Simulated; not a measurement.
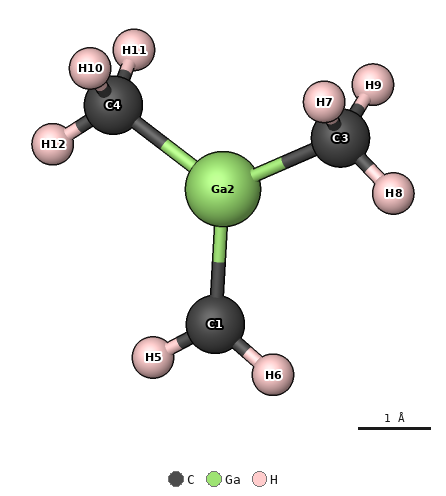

*The structure as given in the input (ball-and-stick view, seen at a tilt; atoms are numbered from 1 in the order of the input). Sticks mark near contacts.*

Bond lengths as drawn: C–Ga 1.95 to 1.97 Å and C–H 1.09 Å.

# Run report: C3H8Ga, single-point calculation

- system: C3H8Ga, multiplicity 2
- method: UKS wB97X-V/def2-TZVPP

The geometry comes from this level: PBE0-D4/def2-TZVP.

The input
```yaml
crystal:
  periodic: [false, false, false]
  atoms:
    - {symbol: C, position_ang: [-0.729298, -1.774955, 1.384961]}
    - {symbol: Ga, position_ang: [-0.889325, 0.002694, 0.608754]}
    - {symbol: C, position_ang: [-1.590350, 0.202870, -1.223605]}
    - {symbol: C, position_ang: [-0.355341, 1.577569, 1.668799]}
    - {symbol: H, position_ang: [-0.352987, -1.961630, 2.388955]}
    - {symbol: H, position_ang: [-1.005763, -2.687629, 0.860540]}
    - {symbol: H, position_ang: [-0.879801, 0.751518, -1.848108]}
    - {symbol: H, position_ang: [-1.796938, -0.757619, -1.698008]}
    - {symbol: H, position_ang: [-2.515985, 0.785837, -1.212693]}
    - {symbol: H, position_ang: [0.395716, 2.163852, 1.132022]}
    - {symbol: H, position_ang: [-1.214590, 2.235783, 1.827500]}
    - {symbol: H, position_ang: [0.051565, 1.305325, 2.643777]}
basis:
  gaussian: {orbitals: def2-TZVPP}
magnetization: {spin_polarized: true, initial_magnetization: 1}
hamiltonian: {xc: {name: wB97X-V}}
```

Hardware: 4 CPU threads, shared host.

Command:
```bash
dft run in.yaml --threads 4 --pin off --events-out ev --progress --plain --max-ram 66560MiB --backend cpu
```

Log
```
Functional definition: wB97X-V
  name "wB97X-V"
  cite "Mardirossian & Head-Gordon, Phys. Chem. Chem. Phys. 16, 9904 (2014) doi:10.1039/C3CP54374A"
  cite "Becke, J. Chem. Phys. 107, 8554 (1997) doi:10.1063/1.475007"
  cite "Vydrov & Van Voorhis, J. Chem. Phys. 133, 244103 (2010) doi:10.1063/1.3521275"
  parameter omega = 0.3/bohr
  parameter cx = 0.167
  parameter cx1 = 0.603
  parameter cx2 = 1.194
  parameter css0 = 0.556
  parameter css1 = -0.257
  parameter cos0 = 1.219
  parameter cos1 = -1.850
  parameter b = 6.0
  parameter c = 0.01
  exchange = spin_sum(e_x_unif_sr(omega)*poly(b97_u_x, 1 - cx, cx1, cx2)) + cx*exact_x_sr(omega) + exact_x_lr(omega)
  correlation = spin_sum(e_c_pw_same_spin*poly(b97_u_same, css0, css1))
      + integral(e_c_pw_opposite_spin*poly(b97_u_opposite, cos0, cos1)) + vv10(b, c)
1415 factors; their error is unknown
366 factors; integrals over basis functions are off by at most 8.5e-6 eV
mean field evaluation 1: about -55607.1776 eV, gradient 4.0e1 eV
mean field evaluation 2: about -55610.1170 eV, gradient 3.2e1 eV
mean field evaluation 4: about -55613.5112 eV, gradient 1.0e0 eV
mean field evaluation 8: about -55613.5292 eV, gradient 2.1e-2 eV
mean field evaluation 16: about -55613.6358 eV, gradient 1.9e-4 eV
mean field -55613.63576861 eV, -2043.7634182201 hartree, gradient 6.3e-5 eV, S^2 0.752811; 0 other end points of the search recorded, 0 dependent functions left out
reference -55613.63576679 eV, -2043.7634181532 hartree; 29, 28 occupied and 224, 225 virtual orbitals, 1415 factors
Total energy: -55613.63576679 eV, -2043.7634181532 hartree
```

Summary

| quantity | value |
| --- | --- |
| outcome | converged |
| total energy | −55613.6358 eV |
| ⟨S²⟩ | 0.753 |
| SCF solution under orbital rotations | stable |
| wall time | 11 s (CPU time 38 s) |
| peak memory | 1.2 GiB |

Hardware: 4 threads of AMD EPYC 7R13. The machine was shared, and the program was a development build.
